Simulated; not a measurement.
# C₂H₃AlF₂: one molecule under many settings, part 2 of 2

Gaussian basis; the settings change from run to run. The steps go on from the part before.

### Step 7. B3LYP/def2-TZVPD

Set apart from the defaults: charge -1, multiplicity 2, restricted open-shell orbitals, density fitting with cc-pVTZ-jkfit, high accuracy, the search for lower states set to light.

The input, in.yaml:

```yaml
crystal:
  periodic: [false, false, false]
  atoms:
    - {symbol: F, position_ang: [1.337697, -0.238157, 2.225363]}
    - {symbol: C, position_ang: [0.666568, -0.429616, 1.110776]}
    - {symbol: F, position_ang: [0.523735, -1.724198, 0.934507]}
    - {symbol: C, position_ang: [0.211116, 0.513581, 0.302290]}
    - {symbol: Al, position_ang: [-0.768827, 0.176592, -1.322996]}
    - {symbol: H, position_ang: [0.442092, 1.519233, 0.640545]}
    - {symbol: H, position_ang: [-1.240482, 1.431461, -2.166965]}
    - {symbol: H, position_ang: [-1.079799, -1.305996, -1.779321]}
basis:
  gaussian: {orbitals: def2-TZVPD, fitting: {mean_field: cc-pVTZ-jkfit}}
total_charge: -1
magnetization: {spin_polarized: false, initial_magnetization: 1}
hamiltonian: {xc: {name: B3LYP}}
accuracy: high
scf: {lower_state_search: light}
output: {forces: true}
```

The run is started by

```bash
$ dft run in.yaml --threads 2 --pin off --events-out ev --progress --plain --max-ram 4352MiB
```

The log of the run, shortened:

```text
Functional definition: B3LYP
  name "B3LYP"
  cite "Stephens, Devlin, Chabalowski & Frisch, J. Phys. Chem. 98, 11623 (1994) doi:10.1021/j100096a001"
  cite "Becke, Phys. Rev. A 38, 3098 (1988) doi:10.1103/PhysRevA.38.3098"
  cite "Lee, Yang & Parr, Phys. Rev. B 37, 785 (1988) doi:10.1103/PhysRevB.37.785"
  cite "Vosko, Wilk & Nusair, Can. J. Phys. 58, 1200 (1980) doi:10.1139/p80-159"
[...]
527 factors; integrals over basis functions are off by at most 8.4e-1 eV
[...]
mean field -14156.85293827 eV, -520.2547496220 hartree, gradient 7.0e-8 eV, S^2 0.750000; 4 other end points of the search recorded, 0 dependent functions left out
[...]
reference -14156.85297868 eV, -520.2547511070 hartree; 24, 23 occupied and 200, 201 virtual orbitals, 527 factors
Total energy: -14156.85297868 eV, -520.2547511070 hartree
Atom 0 at     1.337697    -0.238157     2.225363 Å, force     1.075620     0.127289     1.795458 eV/Å
Atom 1 at     0.666568    -0.429616     1.110776 Å, force    -0.654890     1.278679    -1.160360 eV/Å
Atom 2 at     0.523735    -1.724198     0.934507 Å, force    -0.100869    -1.476025    -0.096997 eV/Å
Atom 3 at     0.211116     0.513581     0.302290 Å, force     0.003477    -0.081288     0.010407 eV/Å
Atom 4 at    -0.768827     0.176592    -1.322996 Å, force    -0.182734     0.144467    -0.313645 eV/Å
Atom 5 at     0.442092     1.519233     0.640545 Å, force    -0.000558     0.024762    -0.001519 eV/Å
Atom 6 at    -1.240482     1.431461    -2.166965 Å, force    -0.083598     0.185174    -0.148355 eV/Å
Atom 7 at    -1.079799    -1.305996    -1.779321 Å, force    -0.056448    -0.203057    -0.084989 eV/Å
Dipole moment:     0.719556    -0.232437     1.216835 e Å
```

It took 23 s on 2 threads of Arm Neoverse V1, shared host; peak memory 0.59 GiB.

Largest force 2.097 eV/Å.

### Step 8. PBEsol/def2-TZVPP

Options: multiplicity 3, atoms shaken by 0.15 Å, D3(BJ) dispersion, the search for lower states set to light.

The input, in.yaml:

```yaml
crystal:
  periodic: [false, false, false]
  atoms:
    - {symbol: F, position_ang: [1.310855, -0.149696, 2.278468]}
    - {symbol: C, position_ang: [0.696225, -0.452080, 1.056776]}
    - {symbol: F, position_ang: [0.397222, -1.803747, 0.900288]}
    - {symbol: C, position_ang: [0.205611, 0.394621, 0.312734]}
    - {symbol: Al, position_ang: [-0.635967, 0.099936, -1.256075]}
    - {symbol: H, position_ang: [0.458077, 1.608245, 0.750993]}
    - {symbol: H, position_ang: [-1.075495, 1.369509, -2.044225]}
    - {symbol: H, position_ang: [-1.120317, -1.429052, -2.063684]}
basis:
  gaussian: {orbitals: def2-TZVPP}
magnetization: {spin_polarized: true, initial_magnetization: 2}
hamiltonian: {xc: {name: PBEsol}, dispersion: d3bj}
scf: {lower_state_search: light}
output: {forces: true}
```

Launched as before.

The log of the run, shortened:

```text
Functional definition: PBEsol
  name "PBEsol"
  cite "Perdew et al., Phys. Rev. Lett. 100, 136406 (2008) doi:10.1103/PhysRevLett.100.136406"
  cite "Perdew, Burke & Ernzerhof, Phys. Rev. Lett. 77, 3865 (1996) doi:10.1103/PhysRevLett.77.3865"
  parent pbesol
[...]
1118 factors; their error is unknown
[...]
mean field -14100.45362198 eV, -518.1821129771 hartree, gradient 1.2e-5 eV, S^2 2.004063; 5 other end points of the search recorded, 0 dependent functions left out
[...]
reference -14100.45366632 eV, -518.1821146063 hartree; 24, 22 occupied and 184, 186 virtual orbitals, 1118 factors
Total energy: -14100.50722931 eV, -518.1840830102 hartree
Atom 0 at     1.310855    -0.149696     2.278468 Å, force    -0.847448    -1.326696    -1.751265 eV/Å
Atom 1 at     0.696225    -0.452080     1.056776 Å, force     3.766282    -6.709798     7.174273 eV/Å
Atom 2 at     0.397222    -1.803747     0.900288 Å, force     0.902437     1.746651     0.766996 eV/Å
Atom 3 at     0.205611     0.394621     0.312734 Å, force    -1.514367     9.589408    -2.496786 eV/Å
Atom 4 at    -0.635967     0.099936    -1.256075 Å, force    -1.063425    -1.235842    -1.841422 eV/Å
Atom 5 at     0.458077     1.608245     0.750993 Å, force    -0.992934    -3.494698    -1.399664 eV/Å
Atom 6 at    -1.075495     1.369509    -2.044225 Å, force    -0.353919     0.589502    -0.863698 eV/Å
Atom 7 at    -1.120317    -1.429052    -2.063684 Å, force     0.103375     0.841473     0.411566 eV/Å
Dipole moment:    -0.015639     0.133269    -0.072297 e Å
```

Wall time 15 s (2 threads of Arm Neoverse V1, shared host); peak memory 0.54 GiB.

Largest force 10.520 eV/Å, dipole 0.73 D, ⟨S²⟩ 2.004.

### Step 9. rPW86-PBE/aug-cc-pVTZ

Set apart from the defaults: multiplicity 3, D4 dispersion.

The input, in.yaml:

```yaml
crystal:
  periodic: [false, false, false]
  atoms:
    - {symbol: F, position_ang: [1.337697, -0.238157, 2.225363]}
    - {symbol: C, position_ang: [0.666568, -0.429616, 1.110776]}
    - {symbol: F, position_ang: [0.523735, -1.724198, 0.934507]}
    - {symbol: C, position_ang: [0.211116, 0.513581, 0.302290]}
    - {symbol: Al, position_ang: [-0.768827, 0.176592, -1.322996]}
    - {symbol: H, position_ang: [0.442092, 1.519233, 0.640545]}
    - {symbol: H, position_ang: [-1.240482, 1.431461, -2.166965]}
    - {symbol: H, position_ang: [-1.079799, -1.305996, -1.779321]}
basis:
  gaussian: {orbitals: aug-cc-pVTZ}
magnetization: {spin_polarized: true, initial_magnetization: 2}
hamiltonian: {xc: {name: rPW86-PBE}, dispersion: d4}
```

Same command.

The log of the run:

```text
Functional definition: rPW86-PBE
  name "rPW86-PBE"
  cite "Murray, Lee & Langreth, J. Chem. Theory Comput. 5, 2754 (2009) doi:10.1021/ct900365q"
  cite "Perdew, Burke & Ernzerhof, Phys. Rev. Lett. 77, 3865 (1996) doi:10.1103/PhysRevLett.77.3865"
  parent pbe
  exchange = rpw86_x
  correlation = pbe_c
1350 factors; their error is unknown
mean field evaluation 1: about -14151.2163 eV, gradient 6.2e1 eV
mean field evaluation 2: about -13938.2163 eV, gradient 1.4e2 eV
mean field evaluation 4: about -14164.6767 eV, gradient 3.4e1 eV
mean field evaluation 8: about -14172.3203 eV, gradient 5.2e0 eV
mean field evaluation 16: about -14172.5793 eV, gradient 2.8e-3 eV
mean field evaluation 32: about -14170.4999 eV, gradient 5.8e0 eV
mean field evaluation 64: about -14171.7585 eV, gradient 2.7e0 eV
mean field -14172.57925743 eV, -520.8326811912 hartree, gradient 7.0e-6 eV, S^2 2.005496; 8 other end points of the search recorded, 0 dependent functions left out
reference -14172.57944007 eV, -520.8326879031 hartree; 24, 22 occupied and 279, 281 virtual orbitals, 1350 factors
Total energy: -14172.73646683 eV, -520.8384585301 hartree
```

Wall time 79 s (2 threads of Arm Neoverse V1, shared host); peak memory 1.4 GiB.

⟨S²⟩ 2.005.

### Step 10. r2SCAN0/aug-cc-pVTZ

This run has unrestricted orbitals, atoms shaken by 0.03 Å, D3(BJ) dispersion, the search for lower states set to off.

The input, in.yaml:

```yaml
crystal:
  periodic: [false, false, false]
  atoms:
    - {symbol: F, position_ang: [1.333809, -0.225420, 2.205594]}
    - {symbol: C, position_ang: [0.622363, -0.402661, 1.085116]}
    - {symbol: F, position_ang: [0.589043, -1.704862, 0.909226]}
    - {symbol: C, position_ang: [0.190997, 0.510855, 0.271999]}
    - {symbol: Al, position_ang: [-0.722886, 0.197611, -1.326592]}
    - {symbol: H, position_ang: [0.449235, 1.532432, 0.640739]}
    - {symbol: H, position_ang: [-1.202684, 1.424370, -2.170808]}
    - {symbol: H, position_ang: [-1.108381, -1.322676, -1.789748]}
basis:
  gaussian: {orbitals: aug-cc-pVTZ}
magnetization: {spin_polarized: true, initial_magnetization: 0}
hamiltonian: {xc: {name: r2SCAN0}, dispersion: d3bj}
scf: {lower_state_search: off}
output: {forces: true}
```

Launched as before.

The log of the run, shortened:

```text
Warning: the engine holds no damping parameters fitted to this dispersion correction and functional, so the run takes those fitted to r2scan0 beside the three-body term, which d3bj leaves out (hamiltonian.dispersion, under Limitations)
Functional definition: r2SCAN0
  name "r2SCAN0"
  cite "Bursch, Neugebauer, Ehlert & Grimme, J. Chem. Phys. 156, 134105 (2022) doi:10.1063/5.0086040"
  cite "Furness, Kaplan, Ning, Perdew & Sun, J. Phys. Chem. Lett. 11, 8208 (2020) doi:10.1021/acs.jpclett.0c02405"
  cite "Furness, Kaplan, Ning, Perdew & Sun, J. Phys. Chem. Lett. 11, 9248 (2020) doi:10.1021/acs.jpclett.0c03077"
  parent r2scan
[...]
1363 factors; their error is unknown
[...]
mean field -14150.22894721 eV, -520.0113224403 hartree, gradient 6.7e-6 eV, S^2 0.000000; 0 other end points of the search recorded, 0 dependent functions left out
[...]
reference -14150.22896837 eV, -520.0113232178 hartree; 23, 23 occupied and 280, 280 virtual orbitals, 1363 factors
Total energy: -14150.27171289 eV, -520.0128940500 hartree
Atom 0 at     1.333809    -0.225420     2.205594 Å, force    -0.755291     0.302657    -0.737518 eV/Å
Atom 1 at     0.622363    -0.402661     1.085116 Å, force     1.836401    -1.485777     1.475029 eV/Å
Atom 2 at     0.589043    -1.704862     0.909226 Å, force    -0.462818     0.215122    -0.163098 eV/Å
Atom 3 at     0.190997     0.510855     0.271999 Å, force     0.338090     2.086398     0.703441 eV/Å
Atom 4 at    -0.722886     0.197611    -1.326592 Å, force    -0.825181    -0.971582    -0.970847 eV/Å
Atom 5 at     0.449235     1.532432     0.640739 Å, force    -0.380972    -0.965916    -0.403530 eV/Å
Atom 6 at    -1.202684     1.424370    -2.170808 Å, force     0.011835     0.179391    -0.115682 eV/Å
Atom 7 at    -1.108381    -1.322676    -1.789748 Å, force     0.237935     0.639708     0.212205 eV/Å
Dipole moment:     0.009255     0.212002    -0.042129 e Å
Checks for a lower state left out: stability, starts, cluster_reference, orbital_swaps, neighbouring_geometries, increment
```

Wall time 24 s (2 threads of Arm Neoverse V1, shared host); peak memory 1.1 GiB.

Largest force 2.785 eV/Å, dipole 1.04 D, ⟨S²⟩ 0.000.

### Step 11. All runs side by side

```
                level  charge  multiplicity              geometry  functions  energy (eV)   time
     rPW86-PBE/STO-3G       0             1  shaken, point charge         32   -13984.734  1.8 s
      HSE06/def2-TZVP       0             1               relaxed        179   -14144.617  2.3 s
          BHLYP/6-31G       0             1               relaxed         55   -14146.095  1.1 s
       wB97X-V/6-31G*       0             1               relaxed         85   -14164.181   42 s
 wB97X-V/ANO-RCC-VTZP       0             1               relaxed        196   -14170.393   11 s
     B3LYP/def2-TZVPD      -1             2               relaxed        224   -14156.853   23 s
    PBEsol/def2-TZVPP       0             3                shaken        208   -14100.507   15 s
rPW86-PBE/aug-cc-pVTZ       0             3               relaxed        303   -14172.736   79 s
  r2SCAN0/aug-cc-pVTZ       0             1                shaken        303   -14150.272   24 s
```

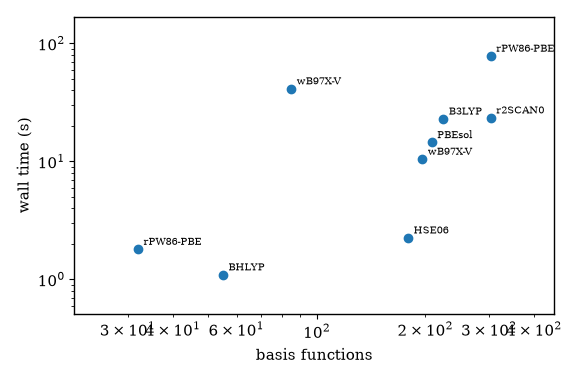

Wall time against the number of basis functions (shared host).

### Step 12. What came out

What follows sums up all 2 parts.

| quantity | value |
| --- | --- |
| runs | 9 |
| quickest | BHLYP/6-31G, 1.1 s |
| slowest | rPW86-PBE/aug-cc-pVTZ, 79 s |
| spread of total energies, same state and geometry | 25.8 eV |

rPW86-PBE/aug-cc-pVTZ took 71 times as long as BHLYP/6-31G. The jobs differ in tasks and options as well as level. The totals spread over 26 eV; they can't be compared across methods or bases. Some of these runs are scalar-relativistic and others not, which shifts the totals of all-electron atoms past neon by eV; core potentials, where a basis has them, take the core out of the total altogether. At the PBE0-D4/def2-TZVP geometry and in the same state, runs without warnings or point charges leave forces up to 0.55 eV/Å (wB97X-V/6-31G*), against 2.8 eV/Å where the atoms were moved.
